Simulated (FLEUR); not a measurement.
# NdClO: parallel and opposed starts, part 2 of 3

Does NdClO prefer parallel or opposed moments?

FLEUR MaX-R8.1; PBE with U = 6.7 eV, J = 0.7 eV on Nd f; all-electron FLAPW, Dirac cores, scalar-relativistic bands.

So far, largest spin moment in the muffin-tin sphere (μB): step 2 (start 1: ferro ++) 3.

### Step 3. Run 2 (antiferro +-)

An opposed order shows whether neighbours prefer unlike signs.

inp.xml reads:

```
<?xml version="1.0" encoding="UTF-8" standalone="no"?>
<fleurInput fleurInputVersion="0.39">
   <comment>
      NdClO
   </comment>
   <calculationSetup>
      <cutoffs Kmax="3.85" Gmax="11.6" GmaxXC="11.6" numbands="0"/>
      <scfLoop itmax="130" minDistance="0.0001" maxIterBroyd="15" imix="Anderson" alpha="0.05" precondParam="0.0" spinf="2.0" sdNocoIR="T"/>
      <coreElectrons ctail="T" frcor="F" kcrel="0" coretail_lmax="0"/>
      <xcFunctional name="pbe" relativisticCorrections="F"/>
      <magnetism jspins="2"/>
      <soc l_soc="F" theta="0.0" phi="0.0" spav="F"/>
      <expertModes spex="0" secvar="F"/>
      <geometryOptimization l_f="F" forcealpha="1.0" forcemix="BFGS" epsdisp="0.00001" epsforce="0.00001"/>
      <ldaU l_linMix="F" mixParam="0.05" spinf="1.0"/>
   </calculationSetup>
   <cell>
      <bzIntegration valenceElectrons="54.0" mode="hist" fermiSmearingEnergy="0.00293995">
         <kPointListSelection listName="default-1"/>
         <xi:include xmlns:xi="http://www.w3.org/2001/XInclude" href="kpts.xml"> </xi:include>
      </bzIntegration>
      <xi:include xmlns:xi="http://www.w3.org/2001/XInclude" href="sym.xml"> </xi:include>
      <bulkLattice scale="1.0">
         <bravaisMatrix>
            <row-1>    7.5929195686427988     0.0000000000000000     0.0000000000000000</row-1>
            <row-2>    0.0000000000000000     7.5929195686427988     0.0000000000000000</row-2>
            <row-3>    0.0000000000000000     0.0000000000000000    12.8161225770371985</row-3>
         </bravaisMatrix>
      </bulkLattice>
   </cell>
   <atomSpecies>
      <species name="Neodymium 3.001" element="Nd" atomicNumber="60">
         <mtSphere radius="2.77" gridPoints="915" logIncrement="0.014"/>
         <atomicCutoffs lmax="10" lnonsphr="8"/>
         <electronConfig flipSpins="F">
            <coreConfig>(1s1/2) (2s1/2) (2p1/2) (2p3/2) (3s1/2) (3p1/2) (3p3/2) (4s1/2) (3d3/2) (3d5/2) (4p1/2) (4p3/2) (4d3/2) (4d5/2)</coreConfig>
            <valenceConfig>(5s1/2) (5p1/2) (5p3/2) (6s1/2) (4f5/2) (4f7/2)</valenceConfig>
            <stateOccupation state="(4f5/2)" spinUp="1.2147857142857" spinDown="0.4995"/>
            <stateOccupation state="(4f7/2)" spinUp="2.2857142857143" spinDown="0.0"/>
         </electronConfig>
         <energyParameters s="6" p="6" d="5" f="4"/>
         <ldaU l="3" U="6.7" J="0.7" l_amf="F"/>
         <lo type="SCLO" l="0" n="5" eDeriv="0"/>
         <lo type="SCLO" l="1" n="5" eDeriv="0"/>
      </species>
      <species name="Neodymium -3.001" element="Nd" atomicNumber="60">
         <mtSphere radius="2.77" gridPoints="915" logIncrement="0.014"/>
         <atomicCutoffs lmax="10" lnonsphr="8"/>
         <electronConfig flipSpins="F">
            <coreConfig>(1s1/2) (2s1/2) (2p1/2) (2p3/2) (3s1/2) (3p1/2) (3p3/2) (4s1/2) (3d3/2) (3d5/2) (4p1/2) (4p3/2) (4d3/2) (4d5/2)</coreConfig>
            <valenceConfig>(5s1/2) (5p1/2) (5p3/2) (6s1/2) (4f5/2) (4f7/2)</valenceConfig>
            <stateOccupation state="(4f5/2)" spinUp="0.4995" spinDown="1.2147857142857"/>
            <stateOccupation state="(4f7/2)" spinUp="0.0" spinDown="2.2857142857143"/>
         </electronConfig>
         <energyParameters s="6" p="6" d="5" f="4"/>
         <ldaU l="3" U="6.7" J="0.7" l_amf="F"/>
         <lo type="SCLO" l="0" n="5" eDeriv="0"/>
         <lo type="SCLO" l="1" n="5" eDeriv="0"/>
      </species>
      <species name="Chlorine (Cl)" element="Cl" atomicNumber="17">
         <mtSphere radius="2.8" gridPoints="925" logIncrement="0.013"/>
         <atomicCutoffs lmax="10" lnonsphr="8"/>
         <electronConfig flipSpins="F">
            <coreConfig>(1s1/2) (2s1/2) (2p1/2) (2p3/2)</coreConfig>
            <valenceConfig>(3s1/2) (3p1/2) (3p3/2)</valenceConfig>
            <stateOccupation state="(3p1/2)" spinUp="0.833333" spinDown="0.833333"/>
            <stateOccupation state="(3p3/2)" spinUp="1.666667" spinDown="1.666667"/>
         </electronConfig>
         <energyParameters s="3" p="3" d="3" f="4"/>
      </species>
      <species name="Oxygen (O)" element="O" atomicNumber="8">
         <mtSphere radius="1.56" gridPoints="517" logIncrement="0.021"/>
         <atomicCutoffs lmax="6" lnonsphr="4"/>
         <electronConfig flipSpins="F">
            <coreConfig>(1s1/2)</coreConfig>
            <valenceConfig>(2s1/2) (2p1/2) (2p3/2)</valenceConfig>
            <stateOccupation state="(2p1/2)" spinUp="0.666667" spinDown="0.666667"/>
            <stateOccupation state="(2p3/2)" spinUp="1.333333" spinDown="1.333333"/>
         </electronConfig>
         <energyParameters s="2" p="2" d="3" f="4"/>
      </species>
   </atomSpecies>
   <atomGroups>
      <atomGroup species="Neodymium 3.001">
         <relPos label="                   1">.0000000000 1.000/2.000 .1800000000</relPos>
         <force calculate="T" relaxXYZ="TTT"/>
      </atomGroup>
      <atomGroup species="Neodymium -3.001">
         <relPos label="                   2">1.000/2.000 .0000000000 -.1800000000</relPos>
         <force calculate="T" relaxXYZ="TTT"/>
      </atomGroup>
      <atomGroup species="Chlorine (Cl)">
         <relPos label="                   3">.0000000000 1.000/2.000 -9.000/25.000</relPos>
         <force calculate="T" relaxXYZ="TTT"/>
      </atomGroup>
      <atomGroup species="Chlorine (Cl)">
         <relPos label="                   4">1.000/2.000 .0000000000 9.000/25.000</relPos>
         <force calculate="T" relaxXYZ="TTT"/>
      </atomGroup>
      <atomGroup species="Oxygen (O)">
         <relPos label="                   5">.0000000000 .0000000000 .0000000000</relPos>
         <relPos label="                   6">1.000/2.000 1.000/2.000 .0000000000</relPos>
         <force calculate="T" relaxXYZ="TTT"/>
      </atomGroup>
   </atomGroups>
   <output dos="F" band="F" slice="F">
      <bandDOS minEnergy="-.5*Htr" maxEnergy="0.5*Htr" sigma="0.015" storeEVData="T"/>
      <plotting iplot="0" polar="F">
         <plot TwoD="T" vec1="  1.0  0.0  0.0" vec2="  0.0  1.0  0.0" vec3="  0.0  0.0  1.0" zero="  0.0  0.0  0.0" file="plot"/>
      </plotting>
      <moessbauerParams electricFieldGradient="F" isomerShift="F" coreHyperfine="F" valenceHyperfine="F"/>
   </output>
</fleurInput>
```

crystal.txt reads:

```
NdClO
&input film=F cartesian=F /
4.01800000000  0.00000000000  0.00000000000
0.00000000000  4.01800000000  0.00000000000
0.00000000000  0.00000000000  6.78200000000
1.8897261246
1.0 1.0 1.0

6
60 0.00000000000  0.50000000000  0.18000000000 : 3.001
60 0.50000000000  0.00000000000  0.82000000000 : -3.001
17 0.00000000000  0.50000000000  0.64000000000
17 0.50000000000  0.00000000000  0.36000000000
8 0.00000000000  0.00000000000  0.00000000000
8 0.50000000000  0.50000000000  0.00000000000

&kpt div1=6 div2=6 div3=6 gamma=T /
```

Run with:

```console
$ OMP_NUM_THREADS=1 inpgen -f crystal.txt > inpgen.log  # inp.xml is then edited as shown
$ OMP_NUM_THREADS=1 mpirun -n 4 fleur_MPI > fleur.log
```

The program printed:

```text
[banner, memory and clock lines left out]
Welcome to FLEUR        (www.flapw.de)
      MaX-Release 8.1          (www.max-centre.eu)

 ========== k-point set info ==========
 Selected k-point list: default-1
 k-point list type: mesh
 6 x 6 x 6
 Number of k points: 40

 ------------Calculation Setup---------------------------
 Number of PE/node        :            4
 Number of OMP-threads    :            1
 k-points in parallel     :            4
 pe's per k-point         :            1
 No of k-point loops      :           10
 Eigenvalue solver        :       lapack
 Number of basis functions:          766
 Approximate size of matrices (H+S) per k-point:         0.017 GB
 Iteration:     1   Distance:      37.62745793 me/bohr^3
 Iteration:     2   Distance:      34.28222059 me/bohr^3
 Iteration:     3   Distance:      23.06395648 me/bohr^3
 Iteration:     4   Distance:      19.17497321 me/bohr^3
 Iteration:     5   Distance:       6.33253133 me/bohr^3
 Iteration:     6   Distance:       5.94171252 me/bohr^3
 Iteration:     7   Distance:       1.29775068 me/bohr^3
 Iteration:     8   Distance:       1.02969898 me/bohr^3
 Iteration:     9   Distance:       0.23944132 me/bohr^3
 Iteration:    10   Distance:       0.10385118 me/bohr^3
 Iteration:    11   Distance:       0.07580612 me/bohr^3
 Iteration:    12   Distance:       0.02018492 me/bohr^3
 Iteration:    13   Distance:       0.01792538 me/bohr^3
 Iteration:    14   Distance:       0.01222637 me/bohr^3
 Iteration:    15   Distance:       0.00881747 me/bohr^3
 Iteration:    16   Distance:       0.00731149 me/bohr^3
 Iteration:    17   Distance:       0.00264247 me/bohr^3
 Iteration:    18   Distance:       0.00176200 me/bohr^3
 Iteration:    19   Distance:       0.00082637 me/bohr^3
 Iteration:    20   Distance:       0.00078244 me/bohr^3
 Iteration:    21   Distance:       0.00040332 me/bohr^3
 Iteration:    22   Distance:       0.00010099 me/bohr^3
 Iteration:    23   Distance:       0.00003268 me/bohr^3

 ********************************************************************
 Run finished successfully
 Stop message:
   all done
 ********************************************************************

--- out.xml (last complete iteration) ---
<iteration numberForCurrentRun="   23" overallNumber="   23">
         [... left out ...]
         <bandgap value="4.3160500861" units="eV"/>
         <sumValenceSingleParticleEnergies value="-5.3296239482" units="Htr"/>
         <FermiEnergy value="0.2509129646" units="Htr"/>
         <valenceDensity>
            <mtCharges spin="1">
               <mtCharge atomType="1" total="7.4005336" s="1.0425472" p="2.9269759" d="0.3672946" f="3.0432543"/>
               <mtCharge atomType="2" total="4.3981523" s="1.0390571" p="2.9146582" d="0.3320543" f="0.0919685"/>
               <mtCharge atomType="3" total="3.4903878" s="0.9594633" p="2.4998162" d="0.0232030" f="0.0055806"/>
               <mtCharge atomType="4" total="3.4884002" s="0.9593591" p="2.4962165" d="0.0242749" f="0.0059561"/>
               <mtCharge atomType="5" total="2.5300505" s="0.7762330" p="1.7501388" d="0.0031237" f="0.0004680"/>
            </mtCharges>
            <mtCharges spin="2">
               <mtCharge atomType="1" total="4.3981523" s="1.0390571" p="2.9146582" d="0.3320543" f="0.0919685"/>
               <mtCharge atomType="2" total="7.4005336" s="1.0425472" p="2.9269759" d="0.3672946" f="3.0432543"/>
               <mtCharge atomType="3" total="3.4884002" s="0.9593591" p="2.4962165" d="0.0242749" f="0.0059561"/>
               <mtCharge atomType="4" total="3.4903878" s="0.9594633" p="2.4998162" d="0.0232030" f="0.0055806"/>
               <mtCharge atomType="5" total="2.5300505" s="0.7762330" p="1.7501388" d="0.0031237" f="0.0004680"/>
            </mtCharges>
            <spinDependentCharge spin="1" total="27.0000000" interstitial="3.1624250" mtSpheres="23.8375750"/>
            <spinDependentCharge spin="2" total="27.0000000" interstitial="3.1624250" mtSpheres="23.8375750"/>
            <totalCharge value="54.0000000000"/>
         </valenceDensity>
         [... left out ...]
         <magneticMomentsInMTSpheres units="muBohr">
            <globalMagMoment atomType="1" vec="0.00000   0.00000   3.00238"/>
            <localMagMoment atomType="1" vec="0.00000   0.00000   3.00238"/>
            <globalMagMoment atomType="2" vec="0.00000   0.00000  -3.00238"/>
            <localMagMoment atomType="2" vec="0.00000   0.00000  -3.00238"/>
            <globalMagMoment atomType="3" vec="0.00000   0.00000   0.00199"/>
            <localMagMoment atomType="3" vec="0.00000   0.00000   0.00199"/>
            <globalMagMoment atomType="4" vec="0.00000   0.00000  -0.00199"/>
            <localMagMoment atomType="4" vec="0.00000   0.00000  -0.00199"/>
            <globalMagMoment atomType="5" vec="0.00000   0.00000   0.00000"/>
            <localMagMoment atomType="5" vec="0.00000   0.00000   0.00000"/>
         </magneticMomentsInMTSpheres>
         [... left out ...]
         <totalEnergy value="   -20334.1442911106" units="Htr">
            <sumOfEigenvalues value="   -12468.2100027747">
               <coreElectrons value="-12462.8803788265"/>
               <valenceElectrons value="-5.3296239482"/>
            </sumOfEigenvalues>
            <densityCoulombPotentialIntegral value="-33639.6220930056"/>
            <densityEffectivePotentialIntegral value="-34317.8730842909"/>
            <chargeDenXCDenIntegral value="-520.0030863200"/>
            <FockExchangeEnergyValence value="0.0000000000"/>
            <FockExchangeEnergyCore value="0.0000000000"/>
         [... left out ...]
            <dftUCorrection value="-0.7183281199"/>
            <tkbTimesEntropy value="0.0000000000"/>
            <freeEnergy value="-20334.1442911106"/>
            <extrapolationTo0K value="-20334.1442911106"/>
         </totalEnergy>
         [... left out ...]
         <ldaUDensityMatrixConvergence>
            <distance spin="1" distance="0.000004"/>
            <distance spin="2" distance="0.000004"/>
         </ldaUDensityMatrixConvergence>
         <densityConvergence units="me/bohr^3">
            <chargeDensity spin="1" distance="0.0000171604"/>
            <chargeDensity spin="2" distance="0.0000171604"/>
            <overallChargeDensity distance="0.0000326756"/>
            <spinDensity distance="0.0000104984"/>
         </densityConvergence>
      </iteration>
```

Wall time 2.3 min (4 MPI ranks of AMD EPYC 9R45, shared host); peak memory 0.55 GiB.

Spin moment in the muffin-tin sphere by atom:

| atom | spin moment in the muffin-tin sphere (μB) |
| --- | --- |
| Nd1 | 3.00 |
| Nd2 | -3.00 |
| Cl3 | 0.00 |
| Cl4 | 0.00 |
| O5 | 0.00 |
| O6 | 0.00 |

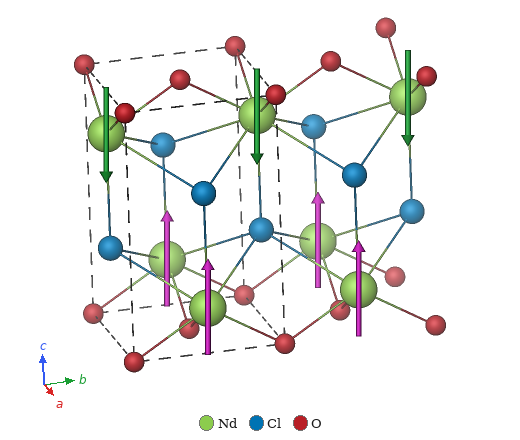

Spin moment in the muffin-tin sphere as arrows, the longest 3.00 μB. Up and down stand for the sign. Arrows give size and sign along the axis of quantisation, drawn up and down the page. The two directions have two colours. 1×2×1 cells are drawn. Some periodic images of atoms are drawn too.

Numbers from this step:

```
free energy                                                       : -553320.2543 eV
program's band gap on this mesh (in a metal only a level spacing) : 4.316 eV
magnetization                                                     : 0 μB
final state                                                       : antiferromagnetic
```

It lies 0.409 meV a seeded atom under the first start, and its largest moment is 3.00 μB against 3 μB.

### Step 4. Energies of the orders

Free energies are divided by the number of seeded atoms.

Orders:

```csv
start,final state,typed order kept,energy over the lowest (meV a seeded atom),largest sphere moment (μB),net moment (μB a primitive cell),mesh matched,CPU time (s)
ferro ++,ferromagnetic,yes,0.4087,3,6,yes,264.4
antiferro +-,antiferromagnetic,yes,0,3.002,0,yes,553.6
```

(Part 2 of 3 ends here.)

[Logs and program files are shortened in this print: banners, set-up blocks, solver, clock and traceback lines can be left out without a mark of their own.]

[Logs are printed without paths, hosts, clocks, repeated set-up lines and the standing remarks that a program may print on its own settings, such as how far it seeks lower states.]

[Hosts, paths, dates, database ids (printed as entryN), source tags and the programs' standing remarks are cut or masked in the printed files.]

[Where a cell is said to come from a database of computed structures, the database is the Materials Project.]
